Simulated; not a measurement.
**Molecular dynamics of C$_{4}$H$_{2}$F$_{4}$**

- system: C$_{4}$H$_{2}$F$_{4}$, SMILES FCC#CC(F)(F)F
- method: RKS r2SCAN-d3bj/6-31G*

The geometry comes from this level: PBE0-D4/def2-TZVP. Figures and captions count atoms from 1; the log counts them from 0 in places.

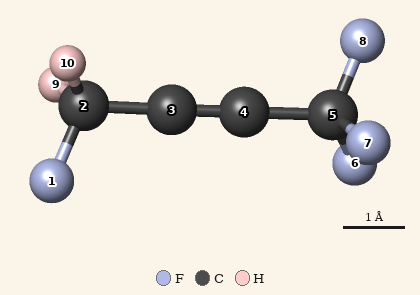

*The starting structure (ball-and-stick view, seen at a tilt; atoms are numbered from 1 in the order of the input).*

**The input**
```yaml
crystal:
  periodic: [false, false, false]
  atoms:
    - {symbol: F, position_ang: [1.880915, -1.587570, 1.493928]}
    - {symbol: C, position_ang: [1.788739, -0.298002, 1.025607]}
    - {symbol: C, position_ang: [0.543263, -0.090405, 0.307305]}
    - {symbol: C, position_ang: [-0.478849, 0.098371, -0.287991]}
    - {symbol: C, position_ang: [-1.724954, 0.328069, -1.013457]}
    - {symbol: F, position_ang: [-2.787687, 0.161826, -0.222632]}
    - {symbol: F, position_ang: [-1.852364, -0.513539, -2.041884]}
    - {symbol: F, position_ang: [-1.770486, 1.572171, -1.498389]}
    - {symbol: H, position_ang: [1.846289, 0.385898, 1.878095]}
    - {symbol: H, position_ang: [2.638335, -0.107918, 0.362417]}
basis:
  gaussian: {orbitals: "6-31G*"}
hamiltonian: {xc: {name: r2SCAN}, dispersion: d3bj}
md: {timestep: 1 fs, n_steps: 20, ensemble: nvt_langevin, temperature: 1500, initial_velocities: maxwell_boltzmann, friction: 0.01, seed: 51}
```

Launch command:
```bash
dft run in.yaml --threads 4 --pin off --events-out ev --progress --plain --max-ram 11315MiB
```

**Log**
```
Warning: the engine holds no damping parameters fitted to this dispersion correction and functional, so the run takes those fitted to r2scan beside the three-body term, which d3bj leaves out (hamiltonian.dispersion, under Limitations)
Functional definition: r2SCAN
  name "r2SCAN"
  cite "Furness, Kaplan, Ning, Perdew & Sun, J. Phys. Chem. Lett. 11, 8208 (2020) doi:10.1021/acs.jpclett.0c02405"
  cite "Furness, Kaplan, Ning, Perdew & Sun, J. Phys. Chem. Lett. 11, 9248 (2020) doi:10.1021/acs.jpclett.0c03077"
  parent r2scan
  parameter k0 = 0.174
  parameter k1 = 0.065
  parameter a1 = 4.9479
  exchange = r2scan_x(k0 = k0, k1 = k1, a1 = a1)
  correlation = r2scan_c
1244 factors; their error is unknown
mean field evaluation 1: about -15033.9165 eV, gradient 4.9e1 eV
mean field evaluation 2: about -15031.4433 eV, gradient 6.3e1 eV
mean field evaluation 4: about -15038.3605 eV, gradient 7.3e0 eV
mean field evaluation 8: about -15038.4104 eV, gradient 3.4e-1 eV
mean field evaluation 16: about -15038.4106 eV, gradient 6.2e-5 eV
mean field -15038.41060131 eV, -552.6513961972 hartree, gradient 1.5e-5 eV, S^2 0.000000; 0 other end points of the search recorded, 0 dependent functions left out
the calculation of the forces begins
reference -15038.41060622 eV, -552.6513963777 hartree; 31, 31 occupied and 93, 93 virtual orbitals, 1244 factors
md step     0: t =     0.00 fs  T =  1350.0 K  F+E_penalty+E_count = -15038.45767003 eV  E_kin = 1.745010 eV  (29 SCF iters)
these checks for a lower state are left out or cut short: starts, cluster_reference, orbital_swaps, neighbouring_geometries, increment
1244 factors; their error is unknown
mean field -15038.29450183 eV, -552.6471296203 hartree, gradient 2.7e-5 eV, S^2 0.000000; 0 other end points of the search recorded, 0 dependent functions left out
[... from here on the field's lines of each further geometry are left out, up to the last ...]
md step     1: t =     1.00 fs  T =  1299.9 K  F+E_penalty+E_count = -15038.34159098 eV  E_kin = 1.680214 eV  (31 SCF iters, 3 dispersion substeps)
md step     2: t =     2.00 fs  T =  1041.0 K  F+E_penalty+E_count = -15038.08354813 eV  E_kin = 1.345556 eV  (31 SCF iters, 3 dispersion substeps)
md step     3: t =     3.00 fs  T =   876.5 K  F+E_penalty+E_count = -15037.92742564 eV  E_kin = 1.133021 eV  (31 SCF iters, 3 dispersion substeps)
md step     4: t =     4.00 fs  T =   820.7 K  F+E_penalty+E_count = -15037.89677833 eV  E_kin = 1.060901 eV  (32 SCF iters, 3 dispersion substeps)
md step     5: t =     5.00 fs  T =   798.5 K  F+E_penalty+E_count = -15037.81020529 eV  E_kin = 1.032138 eV  (32 SCF iters, 3 dispersion substeps)
md step     6: t =     6.00 fs  T =   697.6 K  F+E_penalty+E_count = -15037.65311992 eV  E_kin = 0.901739 eV  (32 SCF iters, 3 dispersion substeps)
md step     7: t =     7.00 fs  T =   552.8 K  F+E_penalty+E_count = -15037.54709576 eV  E_kin = 0.714581 eV  (32 SCF iters, 3 dispersion substeps)
md step     8: t =     8.00 fs  T =   594.7 K  F+E_penalty+E_count = -15037.54240632 eV  E_kin = 0.768747 eV  (31 SCF iters, 3 dispersion substeps)
md step     9: t =     9.00 fs  T =   744.2 K  F+E_penalty+E_count = -15037.61531346 eV  E_kin = 0.961960 eV  (31 SCF iters, 3 dispersion substeps)
md step    10: t =    10.00 fs  T =   858.1 K  F+E_penalty+E_count = -15037.70853492 eV  E_kin = 1.109154 eV  (31 SCF iters, 3 dispersion substeps)
md step    11: t =    11.00 fs  T =   864.0 K  F+E_penalty+E_count = -15037.71601522 eV  E_kin = 1.116769 eV  (31 SCF iters, 3 dispersion substeps)
md step    12: t =    12.00 fs  T =   632.3 K  F+E_penalty+E_count = -15037.58076496 eV  E_kin = 0.817340 eV  (31 SCF iters, 3 dispersion substeps)
md step    13: t =    13.00 fs  T =   513.7 K  F+E_penalty+E_count = -15037.42433494 eV  E_kin = 0.663971 eV  (31 SCF iters, 3 dispersion substeps)
md step    14: t =    14.00 fs  T =   486.8 K  F+E_penalty+E_count = -15037.37430956 eV  E_kin = 0.629245 eV  (32 SCF iters, 3 dispersion substeps)
md step    15: t =    15.00 fs  T =   519.9 K  F+E_penalty+E_count = -15037.37574328 eV  E_kin = 0.672085 eV  (32 SCF iters, 3 dispersion substeps)
md step    16: t =    16.00 fs  T =   488.7 K  F+E_penalty+E_count = -15037.31925602 eV  E_kin = 0.631703 eV  (32 SCF iters, 3 dispersion substeps)
md step    17: t =    17.00 fs  T =   354.8 K  F+E_penalty+E_count = -15037.22614428 eV  E_kin = 0.458563 eV  (33 SCF iters, 3 dispersion substeps)
md step    18: t =    18.00 fs  T =   336.0 K  F+E_penalty+E_count = -15037.19685464 eV  E_kin = 0.434341 eV  (53 SCF iters, 3 dispersion substeps)
md step    19: t =    19.00 fs  T =   435.3 K  F+E_penalty+E_count = -15037.28772984 eV  E_kin = 0.562612 eV  (33 SCF iters, 3 dispersion substeps)
the calculation of the forces begins
reference -15037.43486358 eV, -552.6155384973 hartree; 31, 31 occupied and 93, 93 virtual orbitals, 1244 factors
1244 factors; their error is unknown
mean field evaluation 192: about -15033.5511 eV, gradient 4.7e1 eV
mean field -15037.43485867 eV, -552.6155383166 hartree, gradient 2.6e-5 eV, S^2 0.000000; 1 other end points of the search recorded, 0 dependent functions left out
the calculation of the forces begins
reference -15037.43486358 eV, -552.6155384973 hartree; 31, 31 occupied and 93, 93 virtual orbitals, 1244 factors
md step    20: t =    20.00 fs  T =   568.2 K  F+E_penalty+E_count = -15037.48202334 eV  E_kin = 0.734517 eV  (51 SCF iters, 3 dispersion substeps)
```

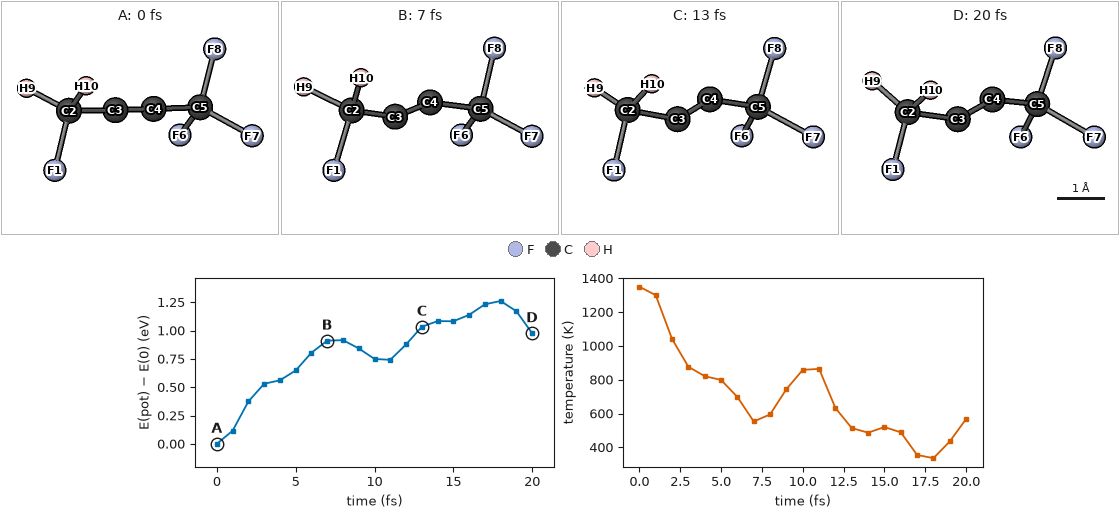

*Frames of the molecular dynamics (ball-and-stick, seen at a tilt) above the curves, on which the letters mark them.*

The trajectory kept here has 21 frames over 20 fs. The temperature starts at 1350 K, ranges from 336 to 1350 K and averages 551 K over the second half. The potential energy ends 0.976 eV above its first value. After an unweighted best fit of the last frame on the first, the root-mean-square displacement is 0.14 Å, and H9 has moved furthest (0.22 Å).

```
Total energy: -15037.48202826 eV, -552.6172717671 hartree
Atom 0 at     1.934735    -1.501446     1.593117 Å, force     0.857271    -1.765583     2.058343 eV/Å
Atom 1 at     1.841114    -0.282911     1.088357 Å, force    -2.406728     1.920329    -1.983829 eV/Å
Atom 2 at     0.539663    -0.277073     0.333445 Å, force    -2.222564     3.102883    -1.468553 eV/Å
Atom 3 at    -0.421938     0.291986    -0.261832 Å, force     3.509090    -3.049368     2.127879 eV/Å
Atom 4 at    -1.674012     0.363902    -0.920325 Å, force    -2.047850    -1.737004    -3.128775 eV/Å
Atom 5 at    -2.731630     0.075014    -0.182346 Å, force    -0.470368     0.513577     1.588253 eV/Å
Atom 6 at    -1.918153    -0.587287    -1.997277 Å, force     1.641790     1.254810     1.141001 eV/Å
Atom 7 at    -1.824067     1.557082    -1.483876 Å, force    -0.186187     0.801788    -0.178064 eV/Å
Atom 8 at     1.736892     0.632150     1.779902 Å, force     0.722335    -1.556372    -0.305398 eV/Å
Atom 9 at     2.603784    -0.169820     0.319842 Å, force     0.603211     0.514940     0.149143 eV/Å
Dipole moment:     0.583996     0.270761     0.323623 e Å
```

**Trajectory as extended XYZ (Å, eV, eV/Å), 10 of the 21 frames kept, from step=0 to step=20**
```
10
Properties=species:S:1:pos:R:3:forces:R:3 step=0 time_fs=0.0 energy=-15038.45767 temperature=1350.0
F     1.8809   -1.5876    1.4939    0.0140  -0.4432   0.1517
C     1.7887   -0.2980    1.0256    0.0046   0.1771  -0.0550
C     0.5433   -0.0904    0.3073    0.9796  -0.1171   0.5494
C    -0.4788    0.0984   -0.2880   -1.0945   0.1589  -0.6233
C    -1.7250    0.3281   -1.0135    0.3929  -0.0735   0.2295
F    -2.7877    0.1618   -0.2226   -0.4721  -0.0890   0.4173
F    -1.8524   -0.5135   -2.0419   -0.0120  -0.4212  -0.4769
F    -1.7705    1.5722   -1.4984    0.0276   0.5996  -0.2082
H     1.8463    0.3859    1.8781    0.0343   0.1328   0.0957
H     2.6383   -0.1079    0.3624    0.1255   0.0756  -0.0801
10
Properties=species:S:1:pos:R:3:forces:R:3 step=2 time_fs=2.0 energy=-15038.08355 temperature=1041.0
F     1.8875   -1.5783    1.4982    0.2589  -0.5765  -0.0415
C     1.7731   -0.2855    1.0036    1.2414  -2.6038  -1.5682
C     0.5615   -0.1442    0.3154   -2.1268   0.9222  -1.4712
C    -0.4620    0.1452   -0.2775    0.2088  -0.7217   0.0194
C    -1.7222    0.3026   -1.0228    0.4490   1.7283   1.2020
F    -2.7880    0.1524   -0.2291   -0.3774  -0.1933   0.5456
F    -1.8678   -0.5082   -2.0293    0.1619  -1.2354  -1.3349
F    -1.7767    1.5758   -1.4987    0.0531   0.0512  -0.1396
H     1.8468    0.3101    1.8009   -0.1311   2.8459   3.5390
H     2.6548   -0.0309    0.4237    0.2624  -0.2169  -0.7506
10
Properties=species:S:1:pos:R:3:forces:R:3 step=4 time_fs=4.0 energy=-15037.89678 temperature=820.7
F     1.8956   -1.5661    1.5033    0.4838  -0.5610  -0.1922
C     1.7649   -0.2777    0.9808    2.8176  -1.2074   1.7627
C     0.5736   -0.1854    0.3223   -4.1614   1.7061  -2.7953
C    -0.4421    0.1860   -0.2659    0.5304  -1.4745   0.1012
C    -1.7173    0.2811   -1.0256    0.5857   3.1430   1.8429
F    -2.7825    0.1435   -0.2349   -0.4236  -0.2909   0.8104
F    -1.8829   -0.5090   -2.0192    0.3667  -1.7876  -1.9638
F    -1.7849    1.5808   -1.4968    0.1331  -0.4364  -0.0872
H     1.8408    0.3378    1.8293   -0.5532   1.3753   1.5304
H     2.6669    0.0397    0.4632    0.2208  -0.4666  -1.0091
10
Properties=species:S:1:pos:R:3:forces:R:3 step=7 time_fs=7.0 energy=-15037.54710 temperature=552.8
F     1.9040   -1.5544    1.5149    0.8173   0.0701  -0.3466
C     1.7761   -0.2687    0.9673    2.8690   1.2628   4.9917
C     0.5721   -0.2271    0.3272   -2.9271   1.7784  -2.1459
C    -0.4044    0.2388   -0.2444   -1.3110  -1.7140  -0.9886
C    -1.7009    0.2748   -1.0153    0.3443   3.4511   1.4899
F    -2.7758    0.1352   -0.2441   -0.3233  -0.3391   1.2311
F    -1.8989   -0.5206   -2.0112    0.9039  -1.4734  -1.6048
F    -1.7978    1.5838   -1.4873    0.3045  -0.6698  -0.1334
H     1.7958    0.4799    1.9456   -0.4183  -1.4867  -2.1169
H     2.6707    0.1182    0.4386   -0.2594  -0.8794  -0.3764
10
Properties=species:S:1:pos:R:3:forces:R:3 step=9 time_fs=9.0 energy=-15037.61531 temperature=744.2
F     1.9047   -1.5451    1.5222    1.0488   0.2783  -0.1783
C     1.7989   -0.2558    0.9847    0.7554   1.2521   3.3234
C     0.5566   -0.2443    0.3195    0.5399   1.0826  -0.2030
C    -0.3815    0.2669   -0.2364   -3.4627  -1.1288  -2.1223
C    -1.6916    0.2884   -0.9955    0.1483   2.5969   0.2880
F    -2.7718    0.1315   -0.2441   -0.2919  -0.2580   1.5087
F    -1.9076   -0.5295   -2.0106    1.2940  -0.7316  -0.6679
F    -1.7991    1.5797   -1.4843    0.2886  -0.4600  -0.1400
H     1.7440    0.5215    1.9295    0.1060  -1.6955  -2.0603
H     2.6640    0.1178    0.3759   -0.4265  -0.9361   0.2515
10
Properties=species:S:1:pos:R:3:forces:R:3 step=11 time_fs=11.0 energy=-15037.71601 temperature=864.0
F     1.9071   -1.5338    1.5297    1.2311   0.0636   0.3361
C     1.8229   -0.2439    1.0229   -1.5113  -0.4005  -0.4113
C     0.5368   -0.2590    0.3124    3.3744   0.3611   1.4949
C    -0.3688    0.2860   -0.2340   -4.9753  -0.4343  -2.8634
C    -1.6862    0.3059   -0.9709    0.0597   1.5500  -1.0325
F    -2.7662    0.1223   -0.2407   -0.4117  -0.1303   1.8191
F    -1.9143   -0.5389   -2.0109    1.5847  -0.0815   0.1513
F    -1.8010    1.5709   -1.4839    0.1994  -0.0890  -0.1184
H     1.6910    0.4949    1.8369    0.5464  -0.2894  -0.0700
H     2.6270    0.0581    0.3087   -0.0975  -0.5496   0.6943
10
Properties=species:S:1:pos:R:3:forces:R:3 step=13 time_fs=13.0 energy=-15037.42433 temperature=513.7
F     1.9111   -1.5239    1.5388    1.3126  -0.3235   0.9411
C     1.8421   -0.2422    1.0550   -2.4161  -2.6418  -4.0995
C     0.5270   -0.2692    0.3137    3.1321   0.6484   1.4599
C    -0.3694    0.3001   -0.2422   -4.0426  -0.7837  -2.1493
C    -1.6869    0.3208   -0.9473    0.1509   0.7065  -2.2082
F    -2.7581    0.1100   -0.2328   -0.7209  -0.0103   2.1239
F    -1.9207   -0.5502   -2.0101    1.7070   0.3986   0.6720
F    -1.8024    1.5656   -1.4822    0.0288   0.1844  -0.0933
H     1.6520    0.4785    1.7599    0.5444   1.8622   2.3585
H     2.5809   -0.0247    0.2539    0.3038  -0.0408   0.9948
10
Properties=species:S:1:pos:R:3:forces:R:3 step=16 time_fs=16.0 energy=-15037.31926 temperature=488.7
F     1.9224   -1.5116    1.5561    1.2167  -1.1397   1.7661
C     1.8571   -0.2608    1.0768   -3.7420   0.3436  -2.3579
C     0.5340   -0.2776    0.3284   -0.7316   2.5563  -0.7308
C    -0.3950    0.3129   -0.2586    0.7915  -2.7073   0.8582
C    -1.6862    0.3435   -0.9181   -0.5510  -0.3328  -3.4735
F    -2.7477    0.0931   -0.2098   -0.8799   0.1988   2.1374
F    -1.9235   -0.5647   -2.0070    1.6873   0.8986   1.1305
F    -1.8093    1.5655   -1.4819   -0.1725   0.3664   0.0085
H     1.6331    0.5919    1.7658    1.3261  -0.7618   0.1999
H     2.5478   -0.1370    0.2492    1.0554   0.5780   0.4616
10
Properties=species:S:1:pos:R:3:forces:R:3 step=18 time_fs=18.0 energy=-15037.19686 temperature=336.0
F     1.9274   -1.5059    1.5711    1.0678  -1.6489   2.1051
C     1.8550   -0.2747    1.0825   -3.8559   1.8316  -1.2762
C     0.5423   -0.2790    0.3367   -2.5166   3.3091  -1.7339
C    -0.4129    0.3085   -0.2634    3.2531  -3.3476   2.2051
C    -1.6804    0.3581   -0.9124   -1.4662  -1.0971  -3.6300
F    -2.7407    0.0834   -0.1960   -0.7126   0.3767   1.9141
F    -1.9224   -0.5769   -2.0031    1.6728   1.1429   1.2081
F    -1.8172    1.5641   -1.4833   -0.1973   0.5339  -0.0267
H     1.6620    0.6476    1.7844    1.3213  -1.8700  -0.5864
H     2.5572   -0.1781    0.2864    1.4335   0.7694  -0.1791
10
Properties=species:S:1:pos:R:3:forces:R:3 step=20 time_fs=20.0 energy=-15037.48202 temperature=568.2
F     1.9347   -1.5014    1.5931    0.8573  -1.7656   2.0583
C     1.8411   -0.2829    1.0884   -2.4067   1.9203  -1.9838
C     0.5397   -0.2771    0.3334   -2.2226   3.1029  -1.4686
C    -0.4219    0.2920   -0.2618    3.5091  -3.0494   2.1279
C    -1.6740    0.3639   -0.9203   -2.0478  -1.7370  -3.1288
F    -2.7316    0.0750   -0.1823   -0.4704   0.5136   1.5883
F    -1.9182   -0.5873   -1.9973    1.6418   1.2548   1.1410
F    -1.8241    1.5571   -1.4839   -0.1862   0.8018  -0.1781
H     1.7369    0.6321    1.7799    0.7223  -1.5564  -0.3054
H     2.6038   -0.1698    0.3198    0.6032   0.5149   0.1491
```

**Results in brief**

```json
{"quantity": "outcome", "value": "finished"}
{"quantity": "mean temperature over the second half", "value": "551 K"}
{"quantity": "trajectory", "value": "20 steps, 20 fs"}
{"quantity": "ensemble", "value": "nvt_langevin"}
{"quantity": "temperature in the input", "value": "1500 K"}
{"quantity": "time step", "value": "1 fs"}
{"quantity": "potential energy (last step)", "value": "−15037.4820 eV"}
{"quantity": "mean-field energy (last step)", "value": "−15037.4349 eV"}
{"quantity": "dispersion energy (last step)", "value": "−0.0472 eV"}
{"quantity": "SCF solution under orbital rotations (last step)", "value": "stable"}
{"quantity": "largest force (length of the vector) (last step)", "value": "5.113 eV/Å"}
{"quantity": "dipole moment (last step)", "value": "3.46 D"}
{"quantity": "hardware", "value": "4 threads of Intel Xeon, 15 GiB of memory available, shared host"}
{"quantity": "wall time", "value": "23 s (CPU time 86 s)"}
{"quantity": "peak memory", "value": "0.21 GiB"}
```

Warnings of the run: the dispersion correction has no parameters fitted for this combination and takes those fitted for r2SCAN with other terms. So short a trajectory is not equilibrated. The logged temperature at the start can lie below the typed one, since it is counted over all degrees of freedom. The temperature stays far from the 1500 K of the thermostat over the second half: the run isn't equilibrated.
